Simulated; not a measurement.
System: SbAs, space group R-3m (No. 166).

The given structure:
```yaml
crystal:
  lattice:
    - [2.01275, 1.16206, 3.61233]
    - [-2.01275, 1.16206, 3.61233]
    - [0.00000, -2.32412, 3.61233]
  atoms:
    - { symbol: Sb, position: [0.50000, 0.50000, 0.50000] }
    - { symbol: As, position: [0.00000, 0.00000, 0.00000] }
```

Calculation: one atom of a crystal moved over a plane, all else fixed, by plane-wave density functional theory with PAW datasets, free energies less that of the undisturbed cell. Level: PBEsol, no spin polarisation.

```tsv
setting	value
wave cutoff	420 eV
k mesh	12×12×12
occupations	Gaussian
smearing width	0.15 eV
k shift	(0, 0, 0) (mesh steps)
start	as given
moved atom	1
direction 1	(0, 1, 0) (Cartesian unit vector)
direction 2	(0, 0, 1) (Cartesian unit vector)
```

What does the calculation give for the map of the energy change over displacement d2 and displacement d1? The grid: displacement d2 −0.3, −0.15, 0, 0.15, 0.3 Å; displacement d1 −0.3, −0.15, 0, 0.15, 0.3 Å.

At the origin the energy falls along both axes, so the given structure sits on a maximum in this plane and is unstable. The energy change is least, −0.1273 eV/cell, at displacement d2 of −0.3 Å and displacement d1 of 0 Å (and at symmetry-related or equal points), and largest, 0.0000 eV/cell, at displacement d2 of 0 Å and displacement d1 of 0 Å.

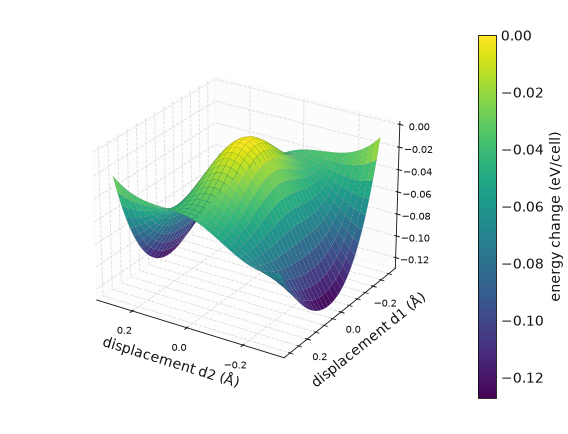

Limits of the calculation: reference crystal is not relaxed.

Time and hardware: 13 of the runs behind this (PBEsol single point; inputs of 2 atoms) took 13 to 69 s of wall time each (median 48 s), on one thread of Arm Neoverse V1. Launch command: `dft run input.yaml --threads 1 --pin off --max-ram 2560MiB --backend cpu --events-out ev --progress --plain --runs-dir out`. The hosts were shared, and the program was a development build.
